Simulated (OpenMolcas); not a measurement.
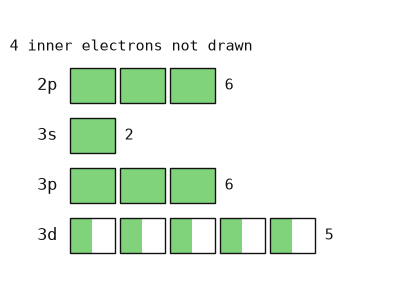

The outer shells of the leading configuration of the lowest level: a box for each of the 2l + 1 orbitals, shaded by the share of the shell that is filled, with the electron count at the right.

Run report: Mn²⁺, multiconfigurational calculation (part 1 of 2)

- system: Mn²⁺, among 6 point charges of −1.5 e at 1.81 Å, trigonal prism (D3h), axial distortion 0.92, whose field is part of the energies.
- method: state-averaged CASSCF, active space 5 electrons in the shell 3d, basis ANO-RCC-VDZP, DKH2 scalar Hamiltonian, spin-orbit coupling by RASSI with atomic mean-field integrals (OpenMolcas)

### Input file
```
&GATEWAY
Coord
1

Mn 0.0 0.0 0.0
Basis=ANO-RCC-VDZP
Group=NoSym
NoMove
AngMom=0.0 0.0 0.0
AMFI
XField
6 Angstrom 0
1.283700 0.000000 1.276015 -1.500000
-0.641850 1.111716 1.276015 -1.500000
-0.641850 -1.111716 1.276015 -1.500000
1.283700 0.000000 -1.276015 -1.500000
-0.641850 1.111716 -1.276015 -1.500000
-0.641850 -1.111716 -1.276015 -1.500000
&SEWARD
&RASSCF
FileOrb=start.orb
Symmetry=1
Spin=6
nActEl=5 0 0
Inactive=9
Ras2=5
CIRoot=1 1 1
SDav=1
CIMx=300
Iter=120 100
PrWF=0.3
OrbListing=Nothing
MaxOrb=0
SupSym
1
10 10 11 12 13 14 23 24 25 26 27
>>> COPY $Project.JobIph JOB001
&RASSCF
FileOrb=start.orb
Symmetry=1
Spin=4
nActEl=5 0 0
Inactive=9
Ras2=5
CIRoot=24 24 1
SDav=24
CIMx=300
Iter=120 100
PrWF=0.3
OrbListing=Nothing
MaxOrb=0
SupSym
1
10 10 11 12 13 14 23 24 25 26 27
>>> COPY $Project.JobIph JOB002
&RASSCF
FileOrb=start.orb
Symmetry=1
Spin=2
nActEl=5 0 0
Inactive=9
Ras2=5
CIRoot=75 75 1
SDav=75
CIMx=300
Iter=120 100
PrWF=0.3
OrbListing=Nothing
MaxOrb=0
SupSym
1
10 10 11 12 13 14 23 24 25 26 27
>>> COPY $Project.JobIph JOB003
&RASSI
NrOfJobIphs=3 1 24 75
1
1 2 3 4 5 6 7 8 9 10 11 12 13 14 15 16 17 18 19 20 21 22 23 24
1 2 3 4 5 6 7 8 9 10 11 12 13 14 15 16 17 18 19 20 21 22 23 24 25 26 27
28 29 30 31 32 33 34 35 36 37 38 39 40 41 42 43 44 45 46 47 48 49 50 51
52 53 54 55 56 57 58 59 60 61 62 63 64 65 66 67 68 69 70 71 72 73 74 75
IphNames
JOB001
JOB002
JOB003
EJob
SpinOrbit
DIPRint=1.0
SOCoupling=1000.0
Subsets=2
Property=9
'ANGMOM' 1 'ANGMOM' 2 'ANGMOM' 3 'MLTPL  1' 1 'MLTPL  1' 2 'MLTPL  1' 3
'AMFI' 1 'AMFI' 2 'AMFI' 3
SOProperty=3
'ANGMOM' 1 'ANGMOM' 2 'ANGMOM' 3
```

The file start.orb holds starting orbitals from an earlier step. A driver script formed the levels outside the program, from RASSI's spin-orbit matrix and the active-space energies, averaged over the components of each term or state.

Hardware: 1 CPU thread, shared host.

Command:
```bash
OMP_NUM_THREADS=1 MOLCAS_MEM=1689 MOLCAS_PROJECT=a pymolcas a.inp > a.log  # once for each step of the input, in one work folder
```

### Output (extracts)
```
--- SEWARD ---
Basis set label: MN.ANO-RCC...5S4P2D1F.

      Electronic valence basis set:
      ------------------
      Associated Effective Charge  25.000000 au
      Associated Actual Charge     25.000000 au
      Nuclear Model: Point charge

      Shell  nPrim  nBasis  Cartesian Spherical Contaminant
         s      21       5        X
         p      15       4        X
         d      10       2                 X
         f       6       1                 X
                  Relativistic Douglas-Kroll-Hess integrals:
                    - DKH order of Hamiltonian: 2
                    - DKH order of Properties : 0
                  Atomic mean-field integrals
--- RASSCF ---
Wave function specifications:
      -----------------------------

      Number of closed shell electrons          18
      Number of electrons in active shells       5
      Max number of holes in RAS1 space          0
      Max nr of electrons in RAS3 space          0
      Number of inactive orbitals                9
      Number of active orbitals                  5
      Number of secondary orbitals              20
      Spin quantum number                      2.5
      State symmetry                             1
Orbital specifications:
      -----------------------

      Symmetry species                           1
                                                 a
      Frozen orbitals                            0
      Inactive orbitals                          9
      Active orbitals                            5
      RAS1 orbitals                              0
      RAS2 orbitals                              5
      RAS3 orbitals                              0
      Secondary orbitals                        20
      Deleted orbitals                           0
      Number of basis functions                 34
      Number of CSFs                             1
      Number of root(s) required                 1
      Iter CI   SX   CI       RASSCF       Energy    max ROT     max BLB   max BLB  Level Ln srch  Step   QN
          iter iter root      energy       change     param      element    value   shift minimum  type update
 Nr of preliminary CI iterations:   1
      Total energies have been shifted. Add                -1000.00 au
        1   1    6    1  -161.85599473    0.00E+00   9.08E-02   13  26 1  1.14E-01*  0.00   0.00    SX    NO
        2   1    6    1  -161.86803006   -1.20E-02*  5.97E-02    8  21 1  1.19E-01*  0.00   0.00    SX    NO
        3   1    6    1  -161.86990463   -1.87E-03* -4.74E-02    9  22 1 -9.58E-02*  0.00   0.00    SX    NO
        4   1    6    1  -161.87233834   -2.43E-03* -4.24E-02    8  21 1  8.47E-02*  0.00   0.00    SX    NO
        5   1    6    1  -161.87329421   -9.56E-04*  1.86E-02    9  22 1 -7.47E-02*  0.00   0.52    LS   YES
        6   1    5    1  -161.87849288   -5.20E-03*  1.93E-03    9  22 1 -4.56E-03*  0.00   1.09    QN   YES
        7   1    4    1  -161.87852886   -3.60E-05*  3.78E-05    8  21 1  4.15E-04*  0.00   0.97    QN   YES
        8   1    3    1  -161.87852894   -7.42E-08* -5.58E-06    8  21 1  4.32E-05   0.00   1.09    QN   YES
        9   1    3    1  -161.87852894   -1.16E-09   1.06E-06    8  18 1 -1.44E-06   0.00   1.06    QN   YES
      Convergence after  9 iterations
       10   1    3    1  -161.87852894   -6.14E-12   1.06E-06    9  22 1 -1.92E-07   0.00   1.06    QN   YES
      Natural orbitals and occupation numbers for root  1
      sym 1:   1.000000   1.000000   1.000000   1.000000   1.000000
::    RASSCF root number  1 Total energy:  -1161.87852894
--- RASSCF ---
Wave function specifications:
      -----------------------------

      Number of closed shell electrons          18
      Number of electrons in active shells       5
      Max number of holes in RAS1 space          0
      Max nr of electrons in RAS3 space          0
      Number of inactive orbitals                9
      Number of active orbitals                  5
      Number of secondary orbitals              20
      Spin quantum number                      1.5
      State symmetry                             1
Orbital specifications:
      -----------------------

      Symmetry species                           1
                                                 a
      Frozen orbitals                            0
      Inactive orbitals                          9
      Active orbitals                            5
      RAS1 orbitals                              0
      RAS2 orbitals                              5
      RAS3 orbitals                              0
      Secondary orbitals                        20
      Deleted orbitals                           0
      Number of basis functions                 34
      Number of CSFs                            24
      Number of root(s) required                24
      Iter CI   SX   CI       RASSCF       Energy    max ROT     max BLB   max BLB  Level Ln srch  Step   QN
          iter iter root      energy       change     param      element    value   shift minimum  type update
 Nr of preliminary CI iterations:   1
      Total energies have been shifted. Add                -1000.00 au
        1   1    3    0  -161.69501050    0.00E+00  -2.08E-02   13  26 1 -2.41E-02*  0.00   0.00    SX    NO
        2   1    6    0  -161.69581970   -8.09E-04* -1.46E-02    7  21 1 -3.40E-02*  0.00   0.00    SX    NO
        3   1    6    0  -161.69598818   -1.68E-04* -1.41E-02    9  22 1  2.58E-02*  0.00   0.00    SX    NO
        4   1    6    0  -161.69608878   -1.01E-04* -1.27E-02    9  22 1 -2.43E-02*  0.00   0.00    SX    NO
        5   1    6    0  -161.69619045   -1.02E-04*  5.87E-03    9  22 1  2.20E-02*  0.00   0.53    LS   YES
        6   1    4    0  -161.69663038   -4.40E-04*  1.43E-04    9  22 1  5.93E-04*  0.00   1.03    QN   YES
        7   1    3    0  -161.69663066   -2.76E-07*  1.26E-06    9  22 1  8.20E-06   0.00   1.01    QN   YES
        8   1    2    0  -161.69663066   -2.93E-11   6.62E-08    9  22 1  4.26E-07   0.00   1.02    QN   YES
      Convergence after  8 iterations
        9   1    2    0  -161.69663066    2.27E-12   6.62E-08    7  18 1  3.60E-08   0.00   1.02    QN   YES
      Natural orbitals and occupation numbers for root  1
      sym 1:   1.370539   0.629461   1.000000   0.629457   1.370543
      Natural orbitals and occupation numbers for root  2
      sym 1:   1.370540   0.629458   1.000000   0.629460   1.370542
      Natural orbitals and occupation numbers for root  3
      sym 1:   1.351842   0.377671   0.999828   0.648158   1.622502
::    RASSCF root number  1 Total energy:  -1161.75757534
::    RASSCF root number  2 Total energy:  -1161.75757534
::    RASSCF root number  3 Total energy:  -1161.75520292
::    RASSCF root number  4 Total energy:  -1161.75520290
::    RASSCF root number  5 Total energy:  -1161.74576958
::    RASSCF root number  6 Total energy:  -1161.74576957
::    RASSCF root number  7 Total energy:  -1161.73770068
::    RASSCF root number  8 Total energy:  -1161.73770068
::    RASSCF root number  9 Total energy:  -1161.73439227
::    RASSCF root number 10 Total energy:  -1161.72408555
::    RASSCF root number 11 Total energy:  -1161.72408554
::    RASSCF root number 12 Total energy:  -1161.71558116
::    RASSCF root number 13 Total energy:  -1161.70867374
::    RASSCF root number 14 Total energy:  -1161.70867373
::    RASSCF root number 15 Total energy:  -1161.70220439
::    RASSCF root number 16 Total energy:  -1161.68794206
::    RASSCF root number 17 Total energy:  -1161.68794205
::    RASSCF root number 18 Total energy:  -1161.63429113
::    RASSCF root number 19 Total energy:  -1161.62117028
::    RASSCF root number 20 Total energy:  -1161.62117027
::    RASSCF root number 21 Total energy:  -1161.61416733
::    RASSCF root number 22 Total energy:  -1161.61416732
::    RASSCF root number 23 Total energy:  -1161.61404596
::    RASSCF root number 24 Total energy:  -1161.61404596
--- RASSCF ---
Wave function specifications:
      -----------------------------

      Number of closed shell electrons          18
      Number of electrons in active shells       5
      Max number of holes in RAS1 space          0
      Max nr of electrons in RAS3 space          0
      Number of inactive orbitals                9
      Number of active orbitals                  5
      Number of secondary orbitals              20
      Spin quantum number                      0.5
      State symmetry                             1
Orbital specifications:
      -----------------------

      Symmetry species                           1
                                                 a
      Frozen orbitals                            0
      Inactive orbitals                          9
      Active orbitals                            5
      RAS1 orbitals                              0
      RAS2 orbitals                              5
      RAS3 orbitals                              0
      Secondary orbitals                        20
      Deleted orbitals                           0
      Number of basis functions                 34
      Number of CSFs                            75
      Number of root(s) required                75
      Iter CI   SX   CI       RASSCF       Energy    max ROT     max BLB   max BLB  Level Ln srch  Step   QN
          iter iter root      energy       change     param      element    value   shift minimum  type update
 Nr of preliminary CI iterations:   1
      Total energies have been shifted. Add                -1000.00 au
        1   1    4    0  -161.58845458    0.00E+00  -1.09E-02   11  24 1 -1.30E-02*  0.00   0.00    SX    NO
        2   1    6    0  -161.58873588   -2.81E-04*  7.58E-03    8  20 1 -2.02E-02*  0.00   0.00    SX    NO
        3   1    6    0  -161.58878891   -5.30E-05*  7.32E-03    9  22 1  1.55E-02*  0.00   0.00    SX    NO
        4   1    6    0  -161.58882360   -3.47E-05* -6.66E-03    8  20 1 -1.47E-02*  0.00   0.00    SX    NO
        5   1    6    0  -161.58885662   -3.30E-05* -3.13E-03    9  22 1  1.34E-02*  0.00   0.52    LS   YES
        6   1    4    0  -161.58902301   -1.66E-04*  4.87E-05    9  22 1  2.06E-04*  0.00   1.02    QN   YES
        7   1    3    0  -161.58902306   -4.02E-08*  8.70E-07    8  17 1  2.86E-06   0.00   1.01    QN   YES
        8   1    2    0  -161.58902306   -1.14E-11  -1.19E-07    7  18 1  5.64E-07   0.00   1.27    QN   YES
      Convergence after  8 iterations
        9   1    2    0  -161.58902306    1.14E-12  -1.19E-07    7  21 1  2.83E-08   0.00   1.27    QN   YES
      Natural orbitals and occupation numbers for root  1
      sym 1:   0.978512   0.198957   1.811578   0.198957   1.811997
      Natural orbitals and occupation numbers for root  2
      sym 1:   1.811997   0.198957   1.811578   0.198957   0.978512
      Natural orbitals and occupation numbers for root  3
      sym 1:   1.291059   0.587378   1.243124   0.587379   1.291060
::    RASSCF root number  1 Total energy:  -1161.70089056
::    RASSCF root number  2 Total energy:  -1161.70089055
::    RASSCF root number  3 Total energy:  -1161.69310259
::    RASSCF root number  4 Total energy:  -1161.69310259
::    RASSCF root number  5 Total energy:  -1161.69015524
::    RASSCF root number  6 Total energy:  -1161.69015523
::    RASSCF root number  7 Total energy:  -1161.68934294
::    RASSCF root number  8 Total energy:  -1161.68044863
::    RASSCF root number  9 Total energy:  -1161.68044863
::    RASSCF root number 10 Total energy:  -1161.67662640
::    RASSCF root number 11 Total energy:  -1161.67662640
::    RASSCF root number 12 Total energy:  -1161.67451597
::    RASSCF root number 13 Total energy:  -1161.67451597
::    RASSCF root number 14 Total energy:  -1161.67378368
::    RASSCF root number 15 Total energy:  -1161.67378368
::    RASSCF root number 16 Total energy:  -1161.66708703
::    RASSCF root number 17 Total energy:  -1161.66708701
::    RASSCF root number 18 Total energy:  -1161.66406686
::    RASSCF root number 19 Total energy:  -1161.66406685
::    RASSCF root number 20 Total energy:  -1161.66085140
::    RASSCF root number 21 Total energy:  -1161.66085140
::    RASSCF root number 22 Total energy:  -1161.65479476
::    RASSCF root number 23 Total energy:  -1161.65459120
::    RASSCF root number 24 Total energy:  -1161.65450763
::    RASSCF root number 25 Total energy:  -1161.65450763
::    RASSCF root number 26 Total energy:  -1161.64819217
::    RASSCF root number 27 Total energy:  -1161.64819217
::    RASSCF root number 28 Total energy:  -1161.64357780
::    RASSCF root number 29 Total energy:  -1161.63764844
::    RASSCF root number 30 Total energy:  -1161.63440485
```

(Continued in part 2.) Outcome of the run: converged.

Timing: the OpenMolcas run behind this needed 48 s of wall time on one thread (processor not recorded).
